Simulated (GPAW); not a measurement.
# Bands by layer and vacuum level of monolayer T-PbI2, part 2 of 2

How far below the vacuum do the levels of monolayer T-PbI2 lie, and where along the normal do they sit? Spin–orbit coupling is left out of the bands unless a step names it.

GPAW 26.7.0; DFT, PBEsol, PAW datasets of GPAW, plane waves, scalar-relativistic.

So far, gap on the k-mesh (eV): step 2 (the crystal that the slab is cut from) 2.10.

### Step 4. Layer-resolved bands, DOS and potential

The main run: bands along the zone's path, the DOS and the planar potential.

File run.py:

```python
import json
import numpy as np
from ase import Atoms
from ase.parallel import paropen
from gpaw import GPAW, PW, FermiDirac, Mixer, MixerDif, setup_paths

setup_paths.insert(0, '.')
atoms = Atoms(['I', 'Pb', 'I'],
              cell=[[4.555, 0.0, 0.0], [-2.2775, 3.944746, 0.0], [0.0, 0.0, 18.69781]],
              scaled_positions=[[0.333333, 0.666667, 0.598884], [0.0, 0.0, 0.5], [0.666667, 0.333333, 0.401116]],
              pbc=(True, True, True))
params = dict(mode=PW(420),
              xc='PBEsol',
              kpts={'size': (6, 6, 1), 'gamma': True},
              occupations=FermiDirac(0.02),
              nbands=-9,
              maxiter=200,
              txt='gs.txt',
              mixer=Mixer(0.05, 8, 80))
atoms.calc = calc = GPAW(**params)
atoms.get_potential_energy()
ef = calc.get_fermi_level()
nk, ns = len(calc.get_ibz_k_points()), calc.get_number_of_spins()
out = dict(free=atoms.get_potential_energy(force_consistent=True), ef=ef, nel=calc.get_number_of_electrons(), cell=atoms.cell[:], frac=atoms.get_scaled_positions(wrap=False),
           eig=[[calc.get_eigenvalues(k, s) for k in range(nk)] for s in range(ns)], forces=atoms.get_forces(apply_constraint=False))
out['v'] = calc.get_electrostatic_potential().mean(axis=(0, 1))
out['site_potential'] = calc.get_atomic_electrostatic_potentials()
dos = calc.dos(shift_fermi_level=False)
e = ef + np.arange(-30, 12, 0.05)
out['e'], out['dos'] = e - ef, dos.raw_dos(e, width=0.12)
kpts = [[0.333333, 0.333333, 0.0], [0.316667, 0.316667, 0.0], [0.3, 0.3, 0.0], [0.283333, 0.283333, 0.0], ..., [0.35, 0.3, 0.0]]  # list cut here
bands = calc.fixed_density(kpts=kpts, symmetry='off', txt='bands.txt', convergence={'bands': -2})
out['band_e'] = [[bands.get_eigenvalues(k, s) for k in range(len(kpts))] for s in range(ns)]
bands.write('bands.gpw', mode='all')
with paropen('out.json', 'w') as f:
    json.dump(out, f, default=lambda a: a.tolist())
```

Command:

```
$ gpaw-setup -f PBEsol I > setup.log
$ gpaw-setup -f PBEsol Pb > setup.log
$ OMP_NUM_THREADS=1 mpirun -n 4 gpaw python run.py > run.log
```

Numbers of over 12 decimals in the logs are rounded to 6 here.

The program printed:

```text
__  _  _
 | _ |_)|_||  |
 |__||  | ||/\| - 26.7.0

units:  Angstrom and eV
cores:  4
OpenMP: True

Versions:

Paths:

Git-hashes:

OMP_NUM_THREADS: 1

Environment variables:
  GPAW_CPUPY:          False
  GPAW_DEBUG:          False
  GPAW_MPI_BACKEND:    cgpaw
  GPAW_MPI_OPTIONS:    None
  GPAW_NO_C_EXTENSION: False
  GPAW_NO_GPU_MPI:     False
  GPAW_TRACE:          False
  GPAW_USE_GPUS:       False

Input parameters:
  mode=PW(ecut=420.0),
  kpts=MonkhorstPack(size=(6, 6, 1), gamma=True),
  maxiter=200,
  mixer=Pulay(name='pulay', nmaxold=8, beta=0.05, weight=80, sigma=0.015, g_ss=None),
  nbands=-9,
  occupations=Occupations(name='fermi-dirac', width=0.02, fixmagmom=False),
  xc=XC(name='PBEsol')

Diagonalizing LCAO Hamiltonian
Converting LCAO to pw mode

         I

       Pb

             I

Atoms  # Å, Bohr magnetons
|   | symbol |         x |        y |         z |    initial magnetic moments |
|---|--------|-----------|----------|-----------|-----------------------------|
| 0 |      I | -0.000002 | 2.629832 | 11.197819 | ( 0.0000,  0.0000,  0.0000) |
| 1 |     Pb |  0.000000 | 0.000000 |  9.348905 | ( 0.0000,  0.0000,  0.0000) |
| 2 |      I |  2.277502 | 1.314914 |  7.499991 | ( 0.0000,  0.0000,  0.0000) |

Unit cell  # Å
| periodic |         x |        y |         z |   lengths |     angles |
|----------|-----------|----------|-----------|-----------|------------|
|      yes |  4.555000 | 0.000000 |  0.000000 |  4.555000 |  90.000000 |
|      yes | -2.277500 | 3.944746 |  0.000000 |  4.555000 |  90.000000 |
|      yes |  0.000000 | 0.000000 | 18.697810 | 18.697810 | 119.999998 |

Number of symmetries: 2
Symmetry operations  # r_c * U_cc + t_c -> r_c
|   | kind |            matrix            |
|---|------|------------------------------|
| 0 |  E   |  1, 0, 0,  0, 1, 0,  0, 0, 1 |
| 1 |  i   | -1, 0, 0,  0,-1, 0,  0, 0,-1 |

BZ-sampling:
  Number of BZ points: 36
  Number of IBZ points: 20

  Monkhorst-Pack size: [6, 6, 1]
  Monkhorst-Pack shift: [0.083333, 0.083333, 0.0]

K-points  # in reciprocal-cell coordinates
|     |                                coordinates |     weight |
|-----|--------------------------------------------|------------|
|   0 | (  0.00000000,   0.00000000,   0.00000000) | 0.02777778 |
|   1 | (  0.00000000,   0.16666667,   0.00000000) | 0.05555556 |
|   2 | (  0.00000000,   0.33333333,   0.00000000) | 0.05555556 |
|   3 | (  0.00000000,   0.50000000,   0.00000000) | 0.02777778 |
|   4 | (  0.16666667,  -0.33333333,   0.00000000) | 0.05555556 |
|   5 | (  0.16666667,  -0.16666667,   0.00000000) | 0.05555556 |
|   6 | (  0.16666667,   0.00000000,   0.00000000) | 0.05555556 |
|   7 | (  0.16666667,   0.16666667,   0.00000000) | 0.05555556 |
|   8 | (  0.16666667,   0.33333333,   0.00000000) | 0.05555556 |
|   9 | (  0.16666667,   0.50000000,   0.00000000) | 0.05555556 |
| ... |                                            |            |
|  19 | (  0.50000000,   0.50000000,   0.00000000) | 0.02777778 |

Plane wave coefficients: 6621
Cutoff: 420.0 eV

Spin-components: 1 (collinear spins)
Bands:           23
Projectors:      16
Spin-degeneracy: 2
Datatype:        complex128

  Storage: CPU
  Wave functions: 48_730_560 bytes (12_182_640 per core)
  Projectors: 48_730_560 bytes (12_182_640 per core)

Parallelization:
  kpt:    4
  domain: 1
  band:   1

Density:
  Valence electrons: 28.0
  Components: 1
  Grid points: [24 24 90]
  Charge: 0.0  # |e|

Potential:
  Grid points: [24 24 90]

species:
  I:
    name:    Iodine
    Z:       53.0
    valence: 7
    core:    46
    charge:  0.0  # [|e|]
    compensation charges:
      type: gauss
      rc: 0.37  # [Å]
      lmax: 2
    cutoffs:
      filter: 2.06  # [Å]
      core: 2.90  # [Å]
    projectors
    | kind |    occ | energy [eV] | rcut [Å] |
    |------|--------|-------------|----------|
    |   5s |  2.000 |     -17.423 |    1.164 |
    |   5p |  5.000 |      -7.100 |    1.164 |
    |    s |        |       9.788 |    1.164 |
    |    p |        |      20.112 |    1.164 |
    |    d |        |       0.000 |    1.164 |

    Using partial waves for I as LCAO basis

  Pb:
    name:    Lead
    Z:       82.0
    valence: 14
    core:    68
    charge:  0.0  # [|e|]
    compensation charges:
      type: gauss
      rc: 0.38  # [Å]
      lmax: 2
    cutoffs:
      filter: 2.36  # [Å]
      core: 2.43  # [Å]
    projectors
    | kind |    occ | energy [eV] | rcut [Å] |
    |------|--------|-------------|----------|
    |   6s |  2.000 |     -12.024 |    1.259 |
    |   6p |  2.000 |      -3.525 |    1.275 |
    |   5d | 10.000 |     -21.194 |    1.217 |
    |    s |        |      15.187 |    1.259 |
    |    p |        |      23.686 |    1.275 |
    |    d |        |       6.017 |    1.217 |

    Using partial waves for Pb as LCAO basis

Reference energy: -954042.994827  # eV

eigensolver:
  PPCG
  Converge bands: occupied
  niter=2

density mixing:
  Pulay-Mixer
  Linear mixing parameters: 0.05
  Old densities: 8
  Fourier metric: weight=80, sigma=0.015

occupation numbers:
  Fermi-Dirac:
    width: 0.0200  # eV

poisson solver:
  ecut: 3360.0  # eV

xc functional:
  name: PBEsol with 2 nearest neighbor stencil

Initialization done in: 2.882 s

convergence criteria:
- Maximum [total energy] change in last 3 cyles: 0.0005 eV / valence electron
- Maximum integral of absolute [dens]ity change: 0.0001 electrons / valence electron
- Maximum integral of absolute [eigenst]ate change: 4e-08 eV^2 / valence electron
maximum number of iterations: 200

SCF iterations
|iter     |     time |      energy | eigst |  dens |
|---------|----------|-------------|-------|-------|
|iter:   1|       0s |   -9.591025 | -0.28 |       |
|iter:   2|       1s |   -9.553338 | -2.21 | -1.40 |
|iter:   3|       3s |   -9.442405 | -2.27 | -1.45 |
|iter:   4|       4s |   -9.438840 | -2.95 | -1.68 |
|iter:   5|       5s |   -9.433788c| -3.70 | -1.78 |
|iter:   6|       7s |   -9.438733c| -3.83 | -2.14 |
|iter:   7|       8s |   -9.433707c| -3.63 | -2.26 |
|iter:   8|      10s |   -9.433872c| -5.19 | -3.02 |
|iter:   9|      11s |   -9.433648c| -5.65 | -2.89 |
|iter:  10|      13s |   -9.433647c| -6.69 | -3.62 |
|iter:  11|      14s |   -9.433640c| -6.07 | -3.64 |
|iter:  12|      16s |   -9.433640c| -7.64c| -4.13c|

Converged in 12 steps
SCF loop duration: 17.122 s (1.427 s/step)
Energy contributions relative to reference atoms: (reference = -954042.994827)

Energy contributions:
  Kinetic:          19.921728
  Coulomb:         -20.878805
  Zero:             -0.024479
  External:          0.000000
  Xc:               -8.452083
  Entropy:           0.000000
  Spinorbit:         0.000000
  ----------------------------
  Free energy:      -9.433640
  Extrapolated:     -9.433640

dipole moment: (-9.650759, -16.715606, 0.000178)  # |e|*Ang

Fermi level: -1.502
Eigenvalues  # (at kpt = [0.000, 0.000, 0.000])
| band index |      eig [eV] | occ [0-2] |
|------------|---------------|-----------|
|          0 |       -18.918 |     2.000 |
|        ... |               |           |
|          6 |       -14.451 |     2.000 |
|          7 |        -9.633 |     2.000 |
|          8 |        -4.194 |     2.000 |
|          9 |        -3.949 |     2.000 |
|         10 |        -3.949 |     2.000 |
|         11 |        -3.692 |     2.000 |
|         12 |        -3.692 |     2.000 |
|         13 |        -3.475 |     2.000 |
|         14 |        -0.667 |     0.000 |
|         15 |         0.349 |     0.000 |
|         16 |         0.349 |     0.000 |
|         17 |         2.625 |     0.000 |
|         18 |         2.961 |     0.000 |
|         19 |         3.560 |     0.000 |
|         20 |         4.110 |     0.000 |
|         21 |         4.747 |     0.000 |
|         22 |         4.747 |     0.000 |

Gap: 2.437 eV
Transition (v -> c):
  (s=0, k=5, n=13, [0.17, -0.17, 0.00]) -> (s=0, k=0, n=14, [0.00, 0.00, 0.00])
Direct/indirect transitions are different
Direct gap: 2.807 eV
Transition at: (s=0, k=0, n=13, [0.00, 0.00, 0.00])

Forces  # eV/Ang
|        x |        y |        z |
|----------|----------|----------|
|  0.00001 | -0.00001 |  0.00709 |  # I    0
|  0.00000 |  0.00000 |  0.00000 |  # Pb   1
| -0.00001 |  0.00001 | -0.00709 |  # I    2

Force computation time: 0.135  # s
```

Wall time 63 s (4 MPI ranks of Intel Xeon Platinum 8259CL at 2.50GHz (Skylake/Cascade Lake), shared host); 4.2 min of CPU time.

Numbers from this step:

```
ionisation potential, upper face : 6.326 eV
ionisation potential, lower face : 6.326 eV
gap on the path                  : 2.411 eV
```

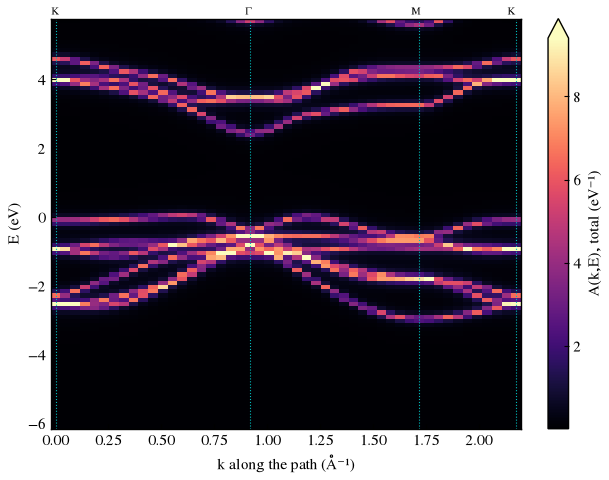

A(k,E), total over k along the path and E. Zero: valence-band maximum.

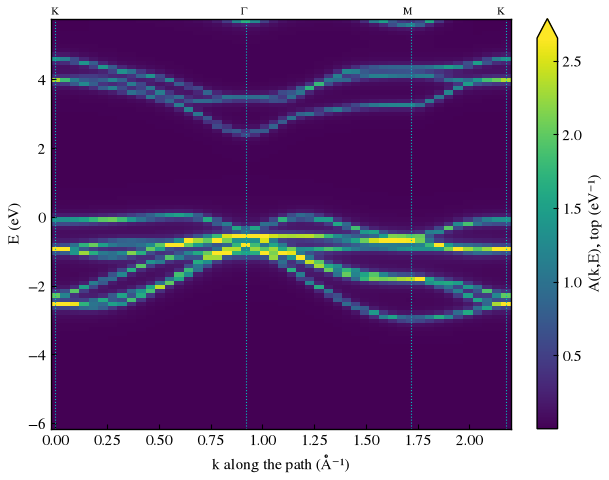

A(k,E), top over k along the path and E. Zero: valence-band maximum.

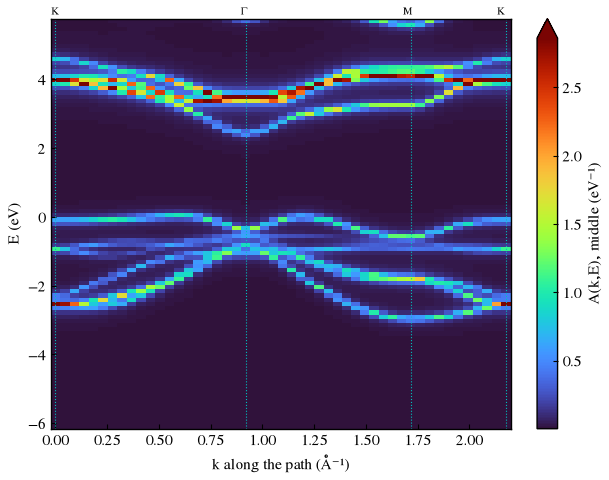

A(k,E), middle over k along the path and E. Zero: valence-band maximum.

Peaks of A(k,E) at the labelled points: for each region the eleven nearest the zero at most, each over 6 % of that point's highest, and the highest may be left out; weight and spread sum the levels within three half widths or 0.3 eV, so near peaks share levels. Peaks of the spectral function, the first 40 of 67 rows:

```
point  weight on  E (eV)  A (1/eV)  weight near the peak  rms spread of levels (eV)
    K      total   -2.54     12.94                     3                      0.123
    K      total   -2.28     6.822                     3                      0.123
    K      total   -0.94     12.73                     2                          0
    K      total   -0.12     6.376                     1                          0
    K      total    3.98     12.63                     2                          0
    K      total    4.58     6.446                     1                          0
    K        top   -2.54     3.205                 0.804                      0.127
    K        top   -2.28     2.094                 0.804                      0.127
    K        top   -0.94     4.086                 0.642                          0
    K        top   -0.12     2.179                 0.342                          0
    K        top    3.98     2.339                  0.37                          0
    K        top    4.58     1.425                 0.221                          0
    K     middle   -2.54      2.93                 0.512                      0.079
    K     middle   -2.28     0.444                 0.512                      0.079
    K     middle   -0.94     1.114                 0.175                          0
    K     middle   -0.12     0.975                 0.153                          0
    K     middle    3.98     5.329                 0.846                          0
    K     middle    4.58     0.873                 0.131                          0
    Γ      total    -1.1     6.848                     3                      0.116
    Γ      total   -0.84     13.29                     5                      0.189
    Γ      total   -0.58      13.1                     5                       0.18
    Γ      total   -0.38     7.103                     3                      0.102
    Γ      total    2.44     6.338                     1                          0
    Γ      total    3.46     12.37                     2                          0
    Γ      total    5.72     6.394                     1                          0
    Γ        top    -1.1     1.967                 0.917                      0.113
    Γ        top   -0.84     4.208                 1.621                      0.186
    Γ        top    -0.6     4.545                 1.551                      0.167
    Γ        top   -0.38     1.634                 0.918                      0.092
    Γ        top    2.44      1.19                 0.188                          0
    Γ        top    3.46     1.398                 0.225                          0
    Γ        top    5.72     2.084                 0.326                          0
    Γ     middle    -1.1     0.729                 0.295                      0.118
    Γ     middle   -0.84     1.236                 0.385                      0.179
    Γ     middle   -0.58     0.676                 0.507                      0.214
    Γ     middle   -0.38     1.486                  0.32                      0.097
    Γ     middle    2.44     0.972                 0.152                          0
    Γ     middle    3.46     6.218                 1.007                          0
    Γ     middle    5.72     0.448                  0.07                          0
    M      total   -2.96       6.4                     1                          0
```

From the valence-band maximum. Planar mean, electrostatic potential against z:

```
z (Å)  planar mean, electrostatic potential (eV)
    0                                       6.33
    1                                       6.33
    2                                       6.33
    3                                       6.33
    4                                       6.32
    5                                       6.30
    6                                       5.81
    7                                      -2.28
    8                                      -3.60
    9                                      -6.45
   10                                      -1.82
   11                                      -8.69
   12                                       2.33
   13                                       6.12
   14                                       6.32
   15                                       6.33
   16                                       6.33
   17                                       6.33
   18                                       6.33
```

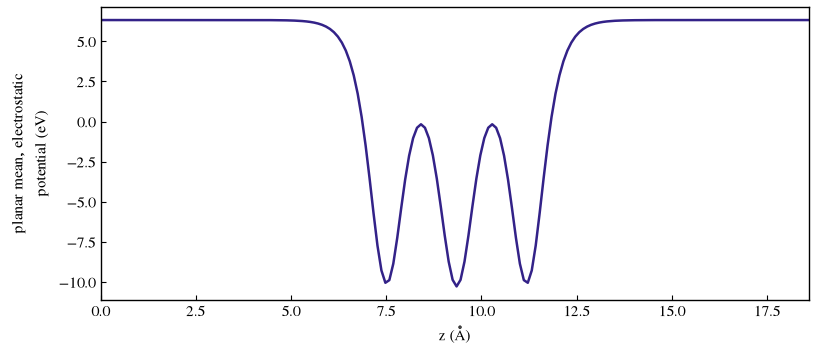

Planar mean, electrostatic potential against z.

The DOS has structure finer than the step of the table below, so its rows give means over 1 eV, whole bins alone (the curve runs from -17.2 to 7.2 eV). Peaks (eV: height): -15.8: 45.1, -11.2: 9.40, -0.9: 9.02, 3.7: 6.96, 6.2: 5.99.

DOS against E, zero at the valence-band maximum; means over each step:

```
E (eV)  DOS (states/eV/cell)
   -16                  9.99
   -15               0.00585
   -14                     0
   -13                     0
   -12                 0.830
   -11                  3.17
   -10                     0
    -9                     0
    -8                2.0e-4
    -7                  1.96
    -6                0.0389
    -5                     0
    -4                     0
    -3                  1.27
    -2                  3.51
    -1                  5.24
     0                  1.97
     1                     0
     2                0.0417
     3                  1.17
     4                  4.66
     5                 0.153
     6                  2.28
```

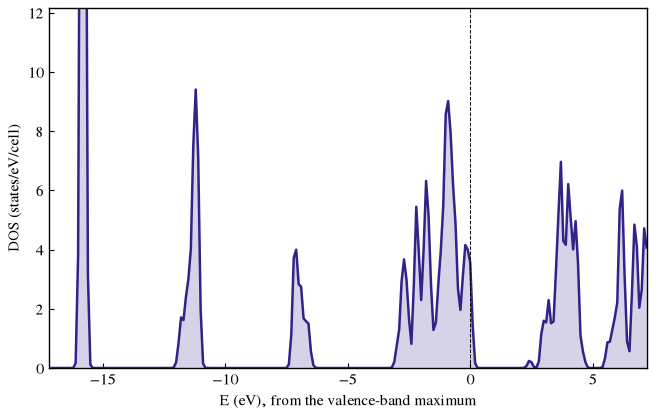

DOS, plotted against E. The peaks of deep states run off the scale.

Electrostatic potential energy averaged over the atom's compensation charge by atom:

```
atom  electrostatic potential energy averaged over the atom's compensation charge (eV)
  I1                                                                              -142
 Pb2                                                                              -125
  I3                                                                              -142
```

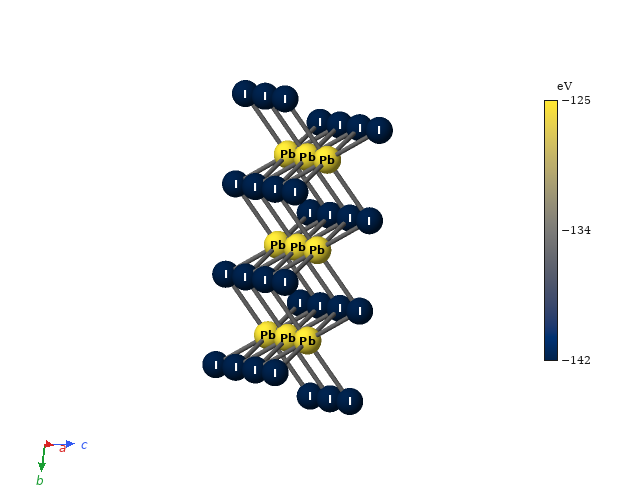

Atoms coloured by electrostatic potential energy averaged over the atom's compensation charge. 2×2×1 cells are drawn. Some periodic images of atoms are drawn too.

States with weight above 0.08 nearest the zero at K of the zone, within the window kept, -3.0 to 5.8 eV (levels that the program groups as degenerate share a row):

```
E (eV)  weight, total  weight, top  weight, middle
 -2.54           2.00         0.49            0.46
 -2.27           1.00         0.31            0.05
 -0.94           2.00         0.64            0.17
 -0.11           1.00         0.34            0.15
  3.98           2.00         0.37            0.85
  4.58           1.00         0.22            0.13
```

States with weight above 0.08 nearest the zero at Γ of the zone, within the window kept, -3.0 to 5.8 eV (levels that the program groups as degenerate share a row):

```
E (eV)  weight, total  weight, top  weight, middle
 -1.09           1.00         0.28            0.11
 -0.84           2.00         0.63            0.19
 -0.59           2.00         0.70            0.09
 -0.37           1.00         0.21            0.23
  2.44           1.00         0.19            0.15
  3.45           2.00         0.23            1.01
  5.73           1.00         0.33            0.07
```

States with weight above 0.08 nearest the zero at M of the zone, within the window kept, -3.0 to 5.8 eV (levels that the program groups as degenerate share a row):

```
E (eV)  weight, total  weight, top  weight, middle
 -2.96           1.00         0.26            0.18
 -1.83           1.00         0.28            0.18
 -1.76           1.00         0.27            0.17
 -0.89           1.00         0.32            0.09
 -0.70           1.00         0.37            0.02
 -0.58           1.00         0.28            0.19
  3.25           1.00         0.19            0.22
  4.13           1.00         0.17            0.50
  4.31           1.00         0.23            0.27
  5.62           1.00         0.26            0.22
```

The largest force component on a free atom is 0.007 eV/Å, so the atoms are at rest for these settings too.

### Step 5. What came out

| Item | Value |
| --- | --- |
| ionisation potential | 6.33 eV |
| electron affinity (Kohn–Sham) | 3.92 eV |

In words: The valence top of monolayer T-PbI2 lies 6.33 eV below the vacuum and the lowest empty level 3.92 eV. The gap on the path is indirect, from a point between K and Γ to Γ. The scalar-relativistic gap is 0.31 eV wider than in the crystal as given, the usual direction, since the bands that disperse along the stacking narrow in few sheets; relaxation of the sheet may add to it. The in-plane lattice is the parent's, not this functional's own, and band edges are sensitive to such strain. Where the k-mesh misses a band edge that the path finds, ionisation potential and affinity are moved to the path's edges (step: bands). Spin–orbit coupling is left out, which matters for the heavy atoms here. The affinity uses the Kohn–Sham gap, which is too small, so the true affinity is lower and the true ionisation potential usually higher.

[Logs are printed without paths, hosts, clocks, repeated set-up lines and the standing remarks that a program may print on its own settings, such as how far it seeks lower states.]

[Hosts, paths, dates, database ids (printed as entryN), source tags and the programs' standing remarks are cut or masked in the printed files.]

[Maps of the electrostatic potential energy from the unnamed code leave out the sawtooth potential of an applied field or a dipole correction, so their vacuum need not be flat; work functions include it.]
